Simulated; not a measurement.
# Simulated emission lines of Al₂Se₃ monolayer

Al₂Se₃ monolayer, with a = 6.660 Å in the plane. An r²SCAN calculation by the program (a plane-wave cutoff of 500 eV and 6 × 6 × 1 k-points). Each emission line was made from the density of states around the emitting atom, broadened by 0.3 eV (Gaussian, full width), by the core hole's lifetime and by 0.03 eV more for each eV of depth, for the lifetime of the hole that is left in the band, without transition matrix elements; energies count from the valence-band top, not from the core level.

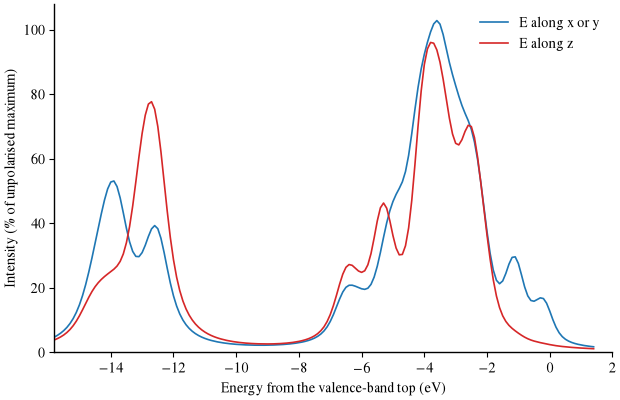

Peaks of over 60 % of a curve's maximum lie at −3.6 eV with E along x or y; −12.7, −3.8 and −2.6 eV with E along z. The Al K-beta line shows p states of Al, and light polarised along an axis picks the p orbitals that point along it. The difference between the curves is the anisotropy of these orbitals in the crystal.

Run time: 68 s on 4 threads of AMD EPYC 9R14 (Zen 4), shared host (SCF, states at listed k-points, fields at the nuclei and DOS, r2SCAN, Al2Se3, 10 atoms, k-mesh 6×6×1, cutoff 500 eV).
